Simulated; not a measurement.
# C2H4FN: a short trajectory

What does C2H4FN do in its first 15 fs with a Nosé-Hoover thermostat, with the temperature set to 500 K?

The runs use an electronic-structure code, Gaussian basis; revPBE/6-31G* with D4 dispersion.

1 further run of the same task is left out (it didn't finish).

## 1. Structure used throughout

An earlier PBE0-D4 in a triple-zeta def2 set relaxation fixed the geometry.

SMILES `CC(=N)F`, 8 atoms, charge 0, spin multiplicity 1.

Atoms are counted from 1 here; the program's logs count them from 0.

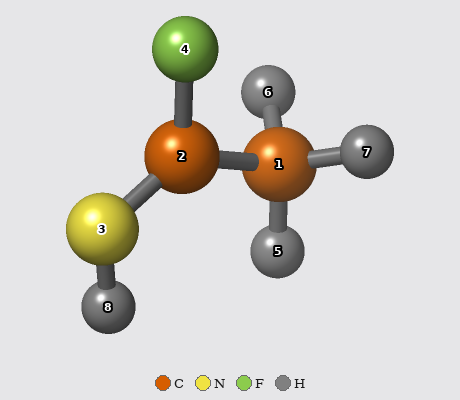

The geometry (carbon orange, nitrogen yellow, fluorine green, hydrogen grey); atoms are numbered from 1 in the order of the file.

## 2. The run

Contents of in.yaml:

```yaml
crystal:
  periodic: [false, false, false]
  atoms:
    - {symbol: C, position_ang: [-0.246744, 0.732412, -0.287282]}
    - {symbol: C, position_ang: [0.491441, -0.429375, 0.278409]}
    - {symbol: N, position_ang: [0.166295, -1.620854, 0.450446]}
    - {symbol: F, position_ang: [1.725795, -0.065302, 0.654014]}
    - {symbol: H, position_ang: [-1.250547, 0.447964, -0.597181]}
    - {symbol: H, position_ang: [-0.308720, 1.527713, 0.458869]}
    - {symbol: H, position_ang: [0.298437, 1.132696, -1.144958]}
    - {symbol: H, position_ang: [-0.783858, -1.782254, 0.131984]}
basis:
  gaussian: {orbitals: "6-31G*"}
hamiltonian: {xc: {name: revPBE}, dispersion: d4}
md: {timestep: 0.5 fs, n_steps: 30, ensemble: nvt_nose_hoover, temperature: 500, initial_velocities: maxwell_boltzmann, seed: 21}
```

Command:

```sh
dft run in.yaml --threads 2 --pin off --events-out ev --progress --plain --max-ram 4352MiB
```

Log, cut to the lines that bear on the results:

```text
Functional definition: revPBE
  name "revPBE"
  cite "Zhang & Yang, Phys. Rev. Lett. 80, 890 (1998) doi:10.1103/PhysRevLett.80.890"
  cite "Perdew, Burke & Ernzerhof, Phys. Rev. Lett. 77, 3865 (1996) doi:10.1103/PhysRevLett.77.3865"
[...]
814 factors; their error is unknown
[...]
mean field -6343.68433980 eV, -233.1260995839 hartree, gradient 1.5e-5 eV, S^2 0.000000; 0 other end points of the search recorded, 0 dependent functions left out
[...]
reference -6343.68436101 eV, -233.1261003635 hartree; 16, 16 occupied and 52, 52 virtual orbitals, 814 factors
md step     0: t =     0.00 fs  T =   500.0 K  F+E_penalty+E_count = -6344.08452433 eV  E_kin = 0.387780 eV  conserved = -6343.69674433 eV  (27 SCF iters)
[...]
md step     7: t =     3.50 fs  T =   283.5 K  F+E_penalty+E_count = -6343.91514335 eV  E_kin = 0.219837 eV  conserved = -6343.69535753 eV  (32 SCF iters, 3 dispersion substeps)
[...]
md step    14: t =     7.00 fs  T =   198.4 K  F+E_penalty+E_count = -6343.84836842 eV  E_kin = 0.153903 eV  conserved = -6343.69473691 eV  (32 SCF iters, 3 dispersion substeps)
[...]
md step    21: t =    10.50 fs  T =   378.3 K  F+E_penalty+E_count = -6343.98879818 eV  E_kin = 0.293371 eV  conserved = -6343.69626729 eV  (33 SCF iters, 3 dispersion substeps)
[...]
md step    28: t =    14.00 fs  T =   252.2 K  F+E_penalty+E_count = -6343.88920053 eV  E_kin = 0.195619 eV  conserved = -6343.69523078 eV  (32 SCF iters, 3 dispersion substeps)
[...]
md step    29: t =    14.50 fs  T =   250.5 K  F+E_penalty+E_count = -6343.88800730 eV  E_kin = 0.194244 eV  conserved = -6343.69552326 eV  (31 SCF iters, 3 dispersion substeps)
[...]
md step    30: t =    15.00 fs  T =   245.8 K  F+E_penalty+E_count = -6343.88445353 eV  E_kin = 0.190655 eV  conserved = -6343.69567353 eV  (50 SCF iters, 3 dispersion substeps)
Total energy: -6343.88447499 eV, -233.1334544165 hartree
Atom 0 at    -0.260472     0.757163    -0.293831 Å, force     2.077736    -0.372175    -0.088227 eV/Å
Atom 1 at     0.498412    -0.457182     0.265185 Å, force    -0.445671    -0.725696     0.378026 eV/Å
Atom 2 at     0.116810    -1.696096     0.464009 Å, force     0.434195     2.404924    -0.517292 eV/Å
Atom 3 at     1.761885    -0.014915     0.653316 Å, force    -0.893619    -1.027996    -0.194344 eV/Å
Atom 4 at    -1.223755     0.409994    -0.662034 Å, force    -0.368186     0.495792    -0.265669 eV/Å
Atom 5 at    -0.276356     1.517564     0.495578 Å, force    -0.654701     0.029716     0.344708 eV/Å
Atom 6 at     0.423090     1.269743    -1.046067 Å, force    -0.937315    -0.727747     0.113305 eV/Å
Atom 7 at    -0.879720    -1.738895     0.121517 Å, force     0.787561    -0.076819     0.229492 eV/Å
Dipole moment:    -0.425439     0.418662    -0.255935 e Å
```

Run time: 30 s. Hardware: 2 threads of Arm Neoverse V1, shared host; peak memory 0.37 GiB.

## 3. The trajectory

Every 2 steps, with energies from the start:

```tsv
time (fs)	T (K)	potential (meV)	conserved (meV)	C1–H5 (Å)
0.0	500	0.0	0.00	1.088
1.0	428	57.0	1.10	1.063
2.0	334	130.5	2.10	1.054
3.0	290	164.4	1.76	1.064
4.0	277	173.8	1.14	1.090
5.0	252	194.0	1.22	1.121
6.0	214	223.4	1.68	1.148
7.0	198	236.2	2.01	1.163
8.0	228	212.9	1.95	1.162
9.0	298	158.3	1.39	1.145
10.0	364	106.5	0.65	1.117
11.0	374	99.1	0.56	1.085
12.0	324	139.0	1.34	1.060
13.0	270	181.8	1.92	1.051
14.0	252	195.3	1.51	1.062
15.0	246	200.1	1.07	1.088
```

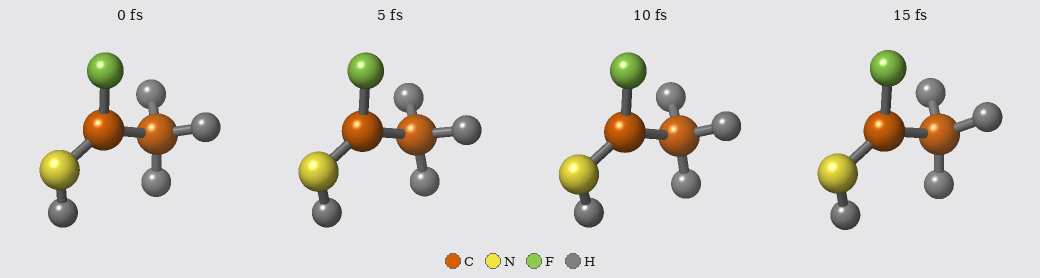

Four frames; sticks are those of the first frame.

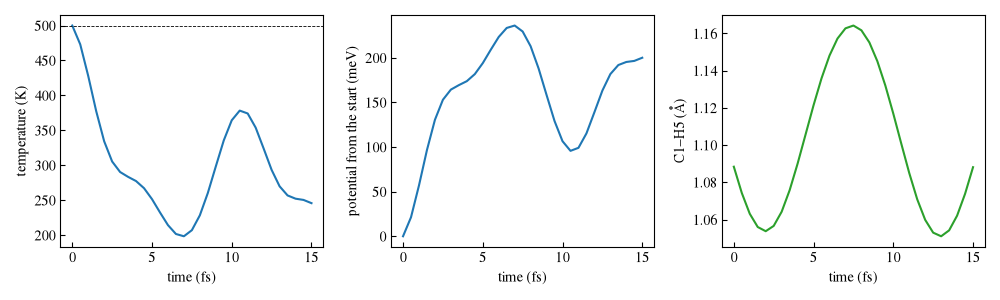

Temperature (the set value dashed), potential energy and the bond that swings most.

Positions (Å) and forces (eV/Å) at 15.0 fs:

```xyz
8

C    -0.260    0.757   -0.294    2.078   -0.372   -0.088
C     0.498   -0.457    0.265   -0.446   -0.726    0.378
N     0.117   -1.696    0.464    0.434    2.405   -0.517
F     1.762   -0.015    0.653   -0.894   -1.028   -0.194
H    -1.224    0.410   -0.662   -0.368    0.496   -0.266
H    -0.276    1.518    0.496   -0.655    0.030    0.345
H     0.423    1.270   -1.046   -0.937   -0.728    0.113
H    -0.880   -1.739    0.122    0.788   -0.077    0.229
```

## 4. Summary of results

| quantity | value |
| --- | --- |
| length | 30 steps of 0.5 fs |
| temperature, first and last frame | 500, 246 K |
| temperature, second half | mean 293 K, from 207 to 378 K |
| swing of the potential | 236 meV |
| largest change of the conserved energy | 2.10 meV |
| range of C1–H5 | 1.051 to 1.164 Å |

**Reading.** From 500 K at the start the temperature swings between 198 and 500 K: with 8 atoms it has no steady value yet; starting near a minimum, about half of the kinetic energy flows into the potential. The conserved energy moves by 2.10 meV, 0.9 % of the potential's swing, so the step is short enough for this stretch. C1–H5 swings most, by 0.11 Å; no bond breaks. A run of 15 fs gives no averages.
